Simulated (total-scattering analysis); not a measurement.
# Fluorite-type ZrO₂ from 200 to 1500 K: peaks of G(r) and thermal motion

324 atoms of fluorite-type ZrO₂ were heated step by step at zero pressure. The method: classical molecular dynamics, Morse and Coulomb pair potential with partial charges (Pedone, Malavasi, Menziani, Cormack and Segre, J. Phys. Chem. B 110, 11780 (2006)). On the left stands the X-ray G(r) at three temperatures, each an average over 5.2 ps, on the right the mean square displacement along one direction. The runs at 1950 and 4020 K are left out, neither a sound crystal nor a full liquid.

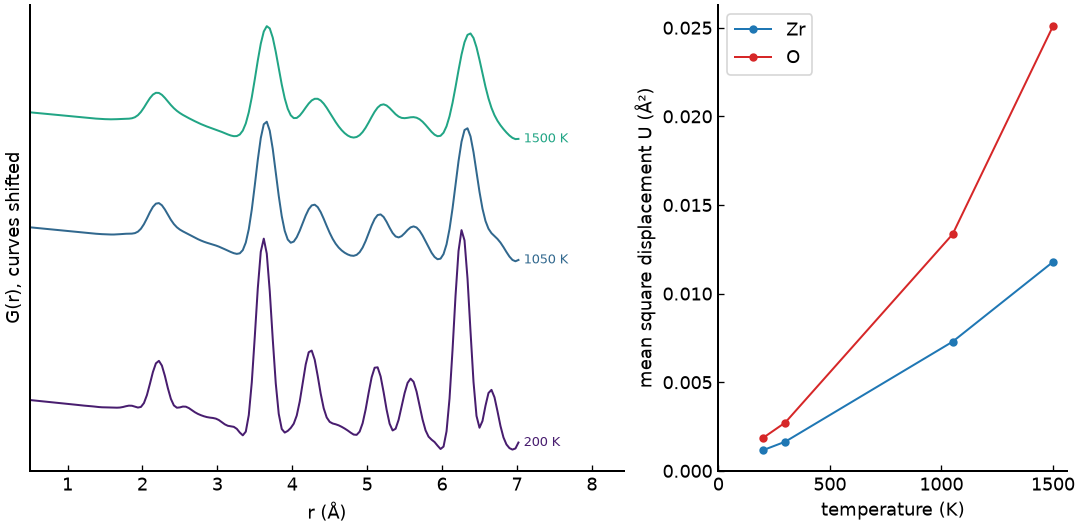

The peaks of G(r) are the distances between atoms; small ripples between them can come from the limited range of Q. Heating makes them wider and lower, since every atom swings further: U of O grows from 0.0019 Å² at 200 K to 0.025 Å² at 1500 K. Over that range T rises 7.5-fold and U between 10.2-fold (Zr) and 13.6-fold (O), more than in proportion, since the vibrations aren't quite harmonic. The motion is classical, so U goes to zero with the temperature; real atoms keep their zero-point motion. None of the runs shown melted in its few picoseconds. A small perfect crystal without a surface can be heated well beyond its melting point before it melts.

Unless a measurement is named, the values are calculated.

The run (LAMMPS, dynamics of 58012 steps in all, ZrO2, 324 atoms) took 1.7 min on 1 thread of Intel Xeon Platinum 8488C (Sapphire Rapids), shared host.
